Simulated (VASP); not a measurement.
# P on the B site in a supercell of LaB6, part 2 of 4

Wanted: what P on the B site costs in LaB6 and how the lattice relaxes round it. The start is a cell from a database of measured crystal structures.

VASP 6.6.1, plane waves and PAW; the level of theory is named at each step.

So far. Step 2 (The host at zero pressure): The run ended after 3 ionic steps, 0.021 eV below its first step, once forces and stress met EDIFFG = -0.02.

### Step 3. The supercell without the defect

Level of this step: r2SCAN; plane waves and PAW (La, B) (VASP).

System of this step: LaB6. The structure is cubic, space group Pm-3m (No. 221). The conventional cell has a = 4.153 Å, b = 4.153 Å, c = 4.153 Å, α = 90.00°, β = 90.00°, γ = 90.00°. Nearest to La lie 24 B at 3.05 Å. B has 6 B at 1.66 to 2.49 Å and 4 La at 3.05 Å nearest. Farther neighbours are not listed.

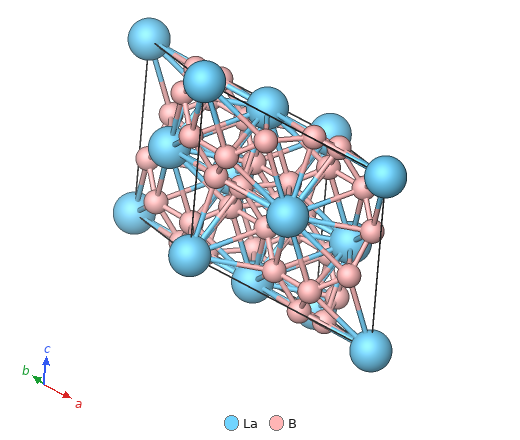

The cell of this step (lanthanum blue, boron pink). Some periodic images of atoms are drawn too.

The same cell, mesh and cutoff without the defect give the energy to subtract and, in a gapped host, the band edges to count from, so that most errors cancel.

INCAR reads:

```
SYSTEM = LaB6
PREC = Normal
ENCUT = 320
EDIFF = 1E-05
NELM = 120
ISMEAR = 1
SIGMA = 0.2
LREAL = Auto
ALGO = Normal
METAGGA = R2SCAN
LASPH = .TRUE.
NBANDS = 80
LORBIT = 11
LWAVE = .FALSE.
LCHARG = .FALSE.
KPAR = 4
```

POSCAR reads:

```
LaB6
1.0
   -4.1530631986      4.1530631986      4.1530631986
    4.1530631986     -4.1530631986      4.1530631986
    4.1530631986      4.1530631986     -4.1530631986
La B
4 24
Direct
    0.0000000000      0.0000000000      0.0000000000
    0.5000000000      0.5000000000      0.0000000000
    0.5000000000      0.0000000000      0.5000000000
    0.0000000000      0.5000000000      0.5000000000
    0.6500047158      0.6500047158      0.5000000000
    0.1500047158      0.1500047158      0.5000000000
    0.1500047157      0.6500047158      0.0000000000
    0.6500047158      0.1500047158      0.0000000000
    0.3499952843      0.3499952842      0.5000000000
    0.8499952842      0.8499952842      0.5000000000
    0.8499952842      0.3499952842      0.0000000000
    0.3499952843      0.8499952842      0.0000000000
    0.6500047158      0.5000000000      0.6500047158
    0.1500047158      0.0000000000      0.6500047158
    0.1500047158      0.5000000000      0.1500047158
    0.6500047158      0.0000000000      0.1500047158
    0.5000000000      0.6500047158      0.6500047158
    0.0000000000      0.1500047158      0.6500047158
    0.0000000000      0.6500047158      0.1500047158
    0.5000000000      0.1500047158      0.1500047158
    0.3499952843      0.5000000000      0.3499952842
    0.8499952842      0.0000000000      0.3499952842
    0.8499952843      0.5000000000      0.8499952842
    0.3499952843      0.0000000000      0.8499952842
    0.5000000000      0.3499952842      0.3499952842
    0.0000000000      0.8499952842      0.3499952842
    0.0000000000      0.3499952842      0.8499952842
    0.5000000000      0.8499952842      0.8499952842
```

KPOINTS reads:

```
Automatic mesh
0
Gamma
4 4 4
0 0 0
```

PAW data sets: La and B (PBE family, release 64).

Launch:

```console
> mpirun -np 4 vasp_std
```

What it wrote:

```text
[banner, memory and clock lines left out]
running    4 mpi-ranks, on    1 nodes
 distrk:  each k-point on    1 cores,    4 groups
 distr:  one band on    1 cores,    1 groups

 POSCAR found type information on POSCAR LaB
 POSCAR found :  2 types and      28 ions
 [... a notice as in an earlier step ...]

 LDA part: xc-table for (None), standard interpolation
 POSCAR, INCAR and KPOINTS ok, starting setup
 FFT: planning ... GRIDC
 FFT: planning ... GRID_SOFT
 FFT: planning ... GRID
 WAVECAR not read
 entering main loop
       N       E                     dE             d eps       ncg     rms          rms(c)
DAV:   1     0.959841014969E+03    0.95984E+03   -0.30480E+04  1288   0.127E+03
DAV:   2    -0.259816865096E+02   -0.98582E+03   -0.89457E+03  1552   0.344E+02
DAV:   3    -0.318589973520E+03   -0.29261E+03   -0.28003E+03  1896   0.171E+02
DAV:   4    -0.348442233459E+03   -0.29852E+02   -0.29116E+02  2232   0.823E+01
DAV:   5    -0.350572799597E+03   -0.21306E+01   -0.21116E+01  2440   0.221E+01    0.190E+01
DAV:   6    -0.313318839768E+03    0.37254E+02   -0.30386E+01  2048   0.218E+01    0.106E+01
DAV:   7    -0.312651388725E+03    0.66745E+00   -0.25828E+01  2144   0.169E+01    0.375E+00
DAV:   8    -0.312887287315E+03   -0.23590E+00   -0.10524E+01  2248   0.181E+01    0.315E+00
DAV:   9    -0.312615644002E+03    0.27164E+00   -0.83931E-01  2296   0.492E+00    0.138E+00
DAV:  10    -0.312534198445E+03    0.81446E-01   -0.67275E-01  2168   0.333E+00    0.429E-01
DAV:  11    -0.312551202266E+03   -0.17004E-01   -0.12966E-01  2368   0.178E+00    0.427E-01
DAV:  12    -0.312547769996E+03    0.34323E-02   -0.21756E-02  2304   0.929E-01    0.272E-01
DAV:  13    -0.312544771671E+03    0.29983E-02   -0.20885E-02  2152   0.480E-01    0.593E-02
DAV:  14    -0.312544924617E+03   -0.15295E-03   -0.28424E-03  2344   0.271E-01    0.181E-02
DAV:  15    -0.312544933195E+03   -0.85787E-05   -0.23947E-04  2344   0.823E-02    0.914E-03
DAV:  16    -0.312544942884E+03   -0.96885E-05   -0.47886E-05  1624   0.379E-02
   1 F= -.31254494E+03 E0= -.31253739E+03  d E =-.226734E-01
```

Run time: 32 s. Hardware: 4 MPI ranks of Intel Xeon 6975P-C (Granite Rapids), shared host; peak memory 0.88 GiB; 2.1 min of CPU time.

OUTCAR, selected parts (step 3):

```text
  LATTYP: Found a body centered cubic cell.
 ALAT       =     8.3061263972

The static configuration has the point symmetry O_h .

 Found      8 irreducible k-points:

   k-points           NKPTS =      8   k-points in BZ     NKDIM =      8   number of bands    NBANDS=     80

   dimension x,y,z NGX =    32 NGY =   32 NGZ =   32
   dimension x,y,z NGXF=    64 NGYF=   64 NGZF=   64

   ENCUT  =  320.0 eV  23.52 Ry    4.85 a.u.  10.49 10.49 10.49*2*pi/ulx,y,z

   NELECT =     116.0000    total number of electrons

 E-fermi :   8.6977

 k-point     1 :       0.0000    0.0000    0.0000
  band No.  band energies     occupation
    ...
     52       5.6649      2.00000
     53       5.6649      2.00000
     54       6.7540      2.00000
     55       6.7540      2.00000
     56       6.7540      2.00000
     57       9.0143     -0.04773
     58       9.0143     -0.04772
     59       9.0143     -0.04772
     60       9.9339     -0.00000
     61       9.9339     -0.00000
    ...

 k-point     2 :       0.2500    0.0000    0.0000
  band No.  band energies     occupation
    ...
     52       5.7709      2.00000
     53       5.7709      2.00000
     54       5.8255      2.00000
     55       5.9758      2.00000
     56       6.7676      2.00000
     57       8.7729      0.41087
     58       8.8810     -0.02824
     59       9.3342     -0.00007
     60       9.3696     -0.00002
     61       9.4936     -0.00000
    ...

  Total       -1.8580499     -1.8580499     -1.8580499      0.0000000     -0.0000000      0.0000000
  in kB      -10.3896842    -10.3896842    -10.3896842      0.0000000     -0.0000000      0.0000000
  external PRESSURE =     -10.3896842 kB  Pullay stress =       0.0000000 kB

  energy-cutoff  :      320.00
  volume of cell :      286.53
      direct lattice vectors                 reciprocal lattice vectors
    -4.153063199  4.153063199  4.153063199     0.000000000  0.120393063  0.120393063
     4.153063199 -4.153063199  4.153063199     0.120393063  0.000000000  0.120393063
     4.153063199  4.153063199 -4.153063199     0.120393063  0.120393063  0.000000000

 POSITION                                       TOTAL-FORCE (eV/Angst)
 -----------------------------------------------------------------------------------
      0.00000      0.00000      0.00000         0.000000      0.000000     -0.000000
      0.00000      0.00000      4.15306         0.000000      0.000000     -0.000000
      0.00000      4.15306      0.00000         0.000000      0.000000     -0.000000
      4.15306      0.00000      0.00000         0.000000      0.000000     -0.000000
      2.07653      2.07653      3.32249         0.000000      0.000000      0.003960
      2.07653      2.07653     -0.83057         0.000000      0.000000      0.003960
      2.07653     -2.07653      3.32249         0.000000      0.000000      0.003960
     -2.07653      2.07653      3.32249         0.000000      0.000000      0.003960
      2.07653      2.07653      0.83057         0.000000      0.000000     -0.003960
      2.07653      2.07653      4.98364         0.000000      0.000000     -0.003960
     -2.07653      2.07653      4.98364         0.000000      0.000000     -0.003960
      2.07653     -2.07653      4.98364         0.000000      0.000000     -0.003960
      2.07653      3.32249      2.07653         0.000000      0.003960     -0.000000
      2.07653      3.32249     -2.07653         0.000000      0.003960     -0.000000
      2.07653     -0.83057      2.07653         0.000000      0.003960     -0.000000
     -2.07653      3.32249      2.07653         0.000000      0.003960     -0.000000
      3.32249      2.07653      2.07653         0.003960      0.000000     -0.000000
      3.32249      2.07653     -2.07653         0.003960      0.000000     -0.000000
      3.32249     -2.07653      2.07653         0.003960      0.000000     -0.000000
     -0.83057      2.07653      2.07653         0.003960      0.000000     -0.000000
      2.07653      0.83057      2.07653         0.000000     -0.003960     -0.000000
     -2.07653      4.98364      2.07653         0.000000     -0.003960     -0.000000
      2.07653      4.98364      2.07653         0.000000     -0.003960     -0.000000
      2.07653      4.98364     -2.07653         0.000000     -0.003960     -0.000000
      0.83057      2.07653      2.07653        -0.003960      0.000000     -0.000000
      4.98364     -2.07653      2.07653        -0.003960      0.000000     -0.000000
      4.98364      2.07653     -2.07653        -0.003960      0.000000     -0.000000
      4.98364      2.07653      2.07653        -0.003960      0.000000     -0.000000
 -----------------------------------------------------------------------------------
    total drift:                                0.000000     -0.000000     -0.000000

  FREE ENERGIE OF THE ION-ELECTRON SYSTEM (eV)
  ---------------------------------------------------
  free  energy   TOTEN  =      -312.5449428839 eV

  energy  without entropy=     -312.5222694874  energy(sigma->0) =     -312.53738509

 total charge
# of ion       s       p       d       f       tot
--------------------------------------------------
    1        1.972   5.689   0.617   0.208   8.486
    2        1.972   5.689   0.617   0.208   8.486
    3        1.972   5.689   0.617   0.208   8.486
    4        1.972   5.689   0.617   0.208   8.486
    5        0.713   1.370   0.000   0.000   2.083
    6        0.713   1.370   0.000   0.000   2.083
    7        0.713   1.370   0.000   0.000   2.083
    8        0.713   1.370   0.000   0.000   2.083
    9        0.713   1.370   0.000   0.000   2.083
   10        0.713   1.370   0.000   0.000   2.083
   11        0.713   1.370   0.000   0.000   2.083
   12        0.713   1.370   0.000   0.000   2.083
   13        0.713   1.370   0.000   0.000   2.083
   14        0.713   1.370   0.000   0.000   2.083
   15        0.713   1.370   0.000   0.000   2.083
   16        0.713   1.370   0.000   0.000   2.083
   17        0.713   1.370   0.000   0.000   2.083
   18        0.713   1.370   0.000   0.000   2.083
   19        0.713   1.370   0.000   0.000   2.083
   20        0.713   1.370   0.000   0.000   2.083
   21        0.713   1.370   0.000   0.000   2.083
   22        0.713   1.370   0.000   0.000   2.083
   23        0.713   1.370   0.000   0.000   2.083
   24        0.713   1.370   0.000   0.000   2.083
   25        0.713   1.370   0.000   0.000   2.083
   26        0.713   1.370   0.000   0.000   2.083
   27        0.713   1.370   0.000   0.000   2.083
   28        0.713   1.370   0.000   0.000   2.083
--------------------------------------------------
tot         24.998  55.626   2.469   0.832  83.925

[... 1 part as in an earlier step ...]

[... 7 further parts left out ...]
```

This step gave:

```yaml
electronic_cycles: 16
electrons: 116
free_energy_toten: -312.5449 eV
energy_at_zero_smearing: -312.5374 eV
fermi_energy: 8.698 eV
```

At this cutoff and mesh the cell shows a pressure of -1.0 GPa, where the relaxation had removed it: an error of the smaller basis, which host and defect cells share.

The host is treated as a metal, as its relaxation found a gap under 0.3 eV or none, and only the neutral defect is run.

### Step 4. Reference P

This step: r2SCAN; plane waves and PAW (P) (VASP 6.6.1).

System of this step: P. It takes space group Cmce (No. 64, orthorhombic). Conventional cell: a = 3.295 Å, b = 10.930 Å, c = 4.544 Å, α = 90.00°, β = 90.00°, γ = 90.00°. Nearest to P lie 3 P at 2.20 to 2.25 Å.

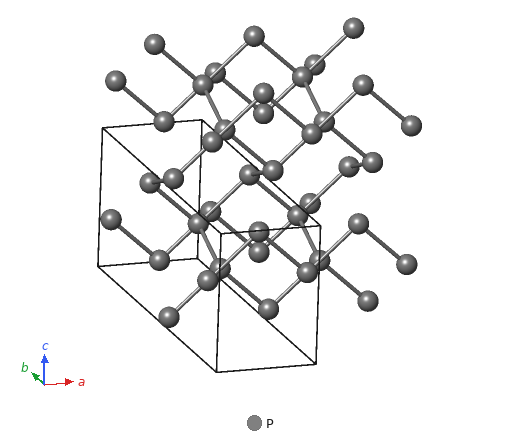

The cell of this step (phosphorus grey). 2×1×2 conventional cells are drawn. Some periodic images of atoms are drawn too.

The reference for P is its crystal, relaxed at the cutoff of the large cell.

INCAR reads:

```
SYSTEM = P
PREC = Normal
ENCUT = 320
EDIFF = 1E-05
NELM = 120
ISMEAR = 0
SIGMA = 0.1
LREAL = Auto
ALGO = Normal
METAGGA = R2SCAN
LASPH = .TRUE.
NBANDS = 16
LORBIT = 11
LWAVE = .FALSE.
LCHARG = .FALSE.
KPAR = 4
IBRION = 2
NSW = 25
ISIF = 3
EDIFFG = -0.02
POTIM = 0.4
```

POSCAR reads:

```
P
1.0
    1.6477431241     -5.4650377251      0.0000000000
    1.6477431241      5.4650377251      0.0000000000
    0.0000000000      0.0000000000      4.5436355900
P
4
Direct
    0.4041431300      0.5958568700      0.9111848300
    0.5958568700      0.4041431300      0.0888151700
    0.0958568700      0.9041431300      0.4111848300
    0.9041431300      0.0958568700      0.5888151700
```

KPOINTS reads:

```
Automatic mesh
0
Gamma
8 8 6
0 0 0
```

PAW data sets: P (PBE family, release 64).

Launch:

```console
> mpirun -np 4 vasp_std
```

What it wrote:

```text
[banner, memory and clock lines left out]
running    4 mpi-ranks, on    1 nodes
 distrk:  each k-point on    1 cores,    4 groups
 distr:  one band on    1 cores,    1 groups

 POSCAR found type information on POSCAR P
 POSCAR found :  1 types and       4 ions
|                                                                             |
|               ----> ADVICE to this user running VASP <----                  |
|                                                                             |
|     You have a (more or less) 'small supercell' and for smaller cells       |
|     it is recommended to use the reciprocal-space projection scheme!        |
|     The real-space optimization is not efficient for small cells and it     |
|     is also less accurate ...                                               |
|     Therefore, set LREAL=.FALSE. in the INCAR file.                         |
|                                                                             |

 [... a notice as in an earlier step ...]

 LDA part: xc-table for (None), standard interpolation
 POSCAR, INCAR and KPOINTS ok, starting setup
 FFT: planning ... GRIDC
 FFT: planning ... GRID_SOFT
 FFT: planning ... GRID
 WAVECAR not read
 entering main loop
       N       E                     dE             d eps       ncg     rms          rms(c)
DAV:   1     0.325884920885E+02    0.32588E+02   -0.65923E+03  2688   0.739E+02
DAV:   2    -0.369115368441E+02   -0.69500E+02   -0.66746E+02  3672   0.147E+02
DAV:   3    -0.397131002164E+02   -0.28016E+01   -0.27934E+01  3648   0.325E+01
DAV:   4    -0.397412454587E+02   -0.28145E-01   -0.28139E-01  3400   0.379E+00
DAV:   5    -0.397418269678E+02   -0.58151E-03   -0.58146E-03  3728   0.493E-01    0.115E+01
DAV:   6    -0.358961498195E+02    0.38457E+01   -0.45253E-01  3064   0.470E+00    0.768E+00
DAV:   7    -0.359188496920E+02   -0.22700E-01   -0.17747E-01  3304   0.264E+00    0.102E+00
DAV:   8    -0.359145691599E+02    0.42805E-02   -0.13809E-02  3184   0.740E-01    0.312E-01
DAV:   9    -0.359148649512E+02   -0.29579E-03   -0.10292E-03  3712   0.201E-01    0.947E-02
DAV:  10    -0.359149159612E+02   -0.51010E-04   -0.86337E-05  3320   0.626E-02    0.468E-02
DAV:  11    -0.359149342758E+02   -0.18315E-04   -0.30898E-05  3160   0.458E-02    0.116E-02
DAV:  12    -0.359149357833E+02   -0.15075E-05   -0.10660E-06  1784   0.747E-03
   1 F= -.35914936E+02 E0= -.35914907E+02  d E =-.359149E+02
 curvature:   0.00 expect dE= 0.000E+00 dE for cont linesearch  0.000E+00
 trial: gam= 0.00000 g(F)=  0.341E-04 g(S)=  0.170E-03 ort = 0.000E+00 (trialstep = 0.100E+01)
 search vector abs. value=  0.204E-03
 bond charge predicted
       N       E                     dE             d eps       ncg     rms          rms(c)
DAV:   1    -0.359150391183E+02   -0.10484E-03   -0.71896E-03  3352   0.481E-01    0.904E-02
DAV:   2    -0.359150275161E+02    0.11602E-04   -0.47369E-04  3528   0.135E-01    0.414E-02
DAV:   3    -0.359149979486E+02    0.29568E-04   -0.30260E-05  3056   0.362E-02    0.192E-02
DAV:   4    -0.359149926042E+02    0.53444E-05   -0.23655E-05  2152   0.300E-02
   2 F= -.35914993E+02 E0= -.35914955E+02  d E =-.568209E-04
 trial-energy change:   -0.000057  1 .order   -0.000051   -0.000204    0.000103
 step:   0.6649(harm=  0.6649)  dis= 0.00035  next Energy=   -35.915004 (dE=-0.679E-04)
 reached required accuracy - stopping structural energy minimisation
```

The job ended after 21 s (4 MPI ranks; peak memory 0.58 GiB; 82 s of CPU time).

Parts of OUTCAR (step 4):

```text
  LATTYP: Found a base centered orthorhombic cell.
 ALAT       =     3.2954862482
 B/A-ratio  =     3.3166806435
 C/A-ratio  =     1.3787451222

 Subroutine GETGRP returns: Found  8 space group operations
 (whereof  4 operations were pure point group operations)

The static configuration has the point symmetry C_2h.
 The point group associated with its full space group is D_2h.

 Found     84 irreducible k-points:

   k-points           NKPTS =     84   k-points in BZ     NKDIM =     84   number of bands    NBANDS=     16

   dimension x,y,z NGX =    28 NGY =   28 NGZ =   20
   dimension x,y,z NGXF=    56 NGYF=   56 NGZF=   40

   ENCUT  =  320.0 eV  23.52 Ry    4.85 a.u.   8.33  8.33  6.63*2*pi/ulx,y,z

   NELECT =      20.0000    total number of electrons

 E-fermi :   5.9303

 k-point     1 :       0.0000    0.0000    0.0000
  band No.  band energies     occupation
    ...
      6       0.7114      2.00000
      7       1.4758      2.00000
      8       2.8866      2.00000
      9       3.0346      2.00000
     10       4.5284      2.00000
     11       6.4864      0.00000
     12       7.0751      0.00000
     13       7.9731      0.00000
     14       8.8363      0.00000
     15      11.5507      0.00000
    ...

 k-point     2 :       0.1250    0.0000    0.0000
  band No.  band energies     occupation
    ...
      6       0.5536      2.00000
      7       0.8551      2.00000
      8       2.2921      2.00000
      9       2.9739      2.00000
     10       4.6285      2.00000
     11       6.6914      0.00000
     12       7.9773      0.00000
     13       8.5324      0.00000
     14       9.3649      0.00000
     15      10.5185      0.00000
    ...

  Total        0.0401982     -0.0093497      0.0363253      0.0000000     -0.0000000      0.0000000
  in kB        0.7878558     -0.1832473      0.7119493      0.0000000     -0.0000000      0.0000000
  external PRESSURE =       0.4388526 kB  Pullay stress =       0.0000000 kB

  energy-cutoff  :      320.00
  volume of cell :       81.75
      direct lattice vectors                 reciprocal lattice vectors
     1.646104688 -5.468074475  0.000000000     0.303747388 -0.091439867  0.000000000
     1.646104688  5.468074475  0.000000000     0.303747388  0.091439867  0.000000000
     0.000000000  0.000000000  4.540974901     0.000000000  0.000000000  0.220217029

 POSITION                                       TOTAL-FORCE (eV/Angst)
 -----------------------------------------------------------------------------------
      1.64610      1.04852      4.13714         0.000000     -0.009025      0.013458
      1.64610     -1.04852      0.40384         0.000000      0.009025     -0.013458
      1.64610      4.41955      1.86665         0.000000      0.009025      0.013458
      1.64610     -4.41955      2.67432         0.000000     -0.009025     -0.013458
 -----------------------------------------------------------------------------------
    total drift:                               -0.000000     -0.000000     -0.000000

  FREE ENERGIE OF THE ION-ELECTRON SYSTEM (eV)
  ---------------------------------------------------
  free  energy   TOTEN  =       -35.9149926042 eV

  energy  without entropy=      -35.9149180787  energy(sigma->0) =      -35.91495534

 total charge
# of ion       s       p       d       tot
------------------------------------------
    1        1.069   1.403   0.000   2.472
    2        1.069   1.403   0.000   2.472
    3        1.069   1.403   0.000   2.472
    4        1.069   1.403   0.000   2.472
--------------------------------------------------
tot          4.277   5.613   0.000   9.890

[... 1 part as in an earlier step ...]

[... 7 further parts left out ...]
```

CONTCAR:

```
P
   1.00000000000000
     1.6461046879256058   -5.4680744749156629    0.0000000000000000
     1.6461046879256058    5.4680744749156629    0.0000000000000000
     0.0000000000000000    0.0000000000000000    4.5409749014923317
  P
     4
Direct
     0.4041230479568633    0.5958769520431367    0.9110681007275188
     0.5958769520431367    0.4041230479568633    0.0889318992724812
     0.0958769520431367    0.9041230479568633    0.4110681007275188
     0.9041230479568633    0.0958769520431367    0.5889318992724812
```

The gap is read on the k-mesh alone, so it is an upper bound where the band edges lie off the mesh. The run keeps the 8 symmetry operations of its start, so it cannot find a distortion of lower symmetry.

Little changed from the start: no atom moved by 0.005 Å and no cell edge by 0.1 %.

This step gave:

```yaml
electrons: 20
free_energy_toten: -35.91 eV
fermi_energy: 5.930 eV
metallic: no
gap_on_the_k_mesh: 0.2342 eV
least_direct_gap_on_the_k_mesh: 0.2342 eV
```

The run ended after 2 ionic steps, 0.000 eV below its first step, once forces and stress met EDIFFG = -0.02.

Energy at zero smearing: -35.91496 eV.

(Part 2 of 4 ends here.)

[Lines on the potential files, build, host, timing and source positions are cut from VASP's logs without a mark.]

[Logs are printed without paths, hosts, clocks, repeated set-up lines and the standing remarks that a program may print on its own settings, such as how far it seeks lower states.]

[Hosts, paths, dates, database ids (printed as entryN), source tags and the programs' standing remarks are cut or masked in the printed files.]

[Runs that stopped without an error message from VASP are left out.]

[In band tables of VASP the shares of atoms and orbitals are scaled to a sum of 1 inside the atoms' spheres.]
